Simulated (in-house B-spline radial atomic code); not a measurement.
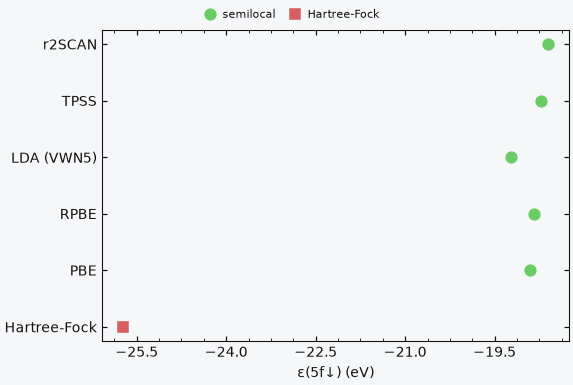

The fermium ion Fm²⁺ in the configuration [Rn] 5f12 (high spin). All runs are scalar-relativistic, spin-polarised and spherical, computed with an in-house B-spline radial code (spin-free X2C). Hartree-Fock is the average over the configuration. The plot shows the eigenvalue (eV) of the 5f down orbital by 6 methods.

Rank the methods.

The deepest is Hartree-Fock (−25.7) and the shallowest r2SCAN (−18.6), a spread of 7.12 eV. In order (eV): Hartree-Fock (−25.7), LDA (VWN5) (−19.2), PBE (−18.9), RPBE (−18.8), TPSS (−18.7), r2SCAN (−18.6). On the whole, exact exchange removes self-interaction and deepens occupied levels.

Time and hardware: 6 timed runs behind this needed 0.34 to 0.57 s of wall time each (median 0.41 s), on one thread (processor not recorded).
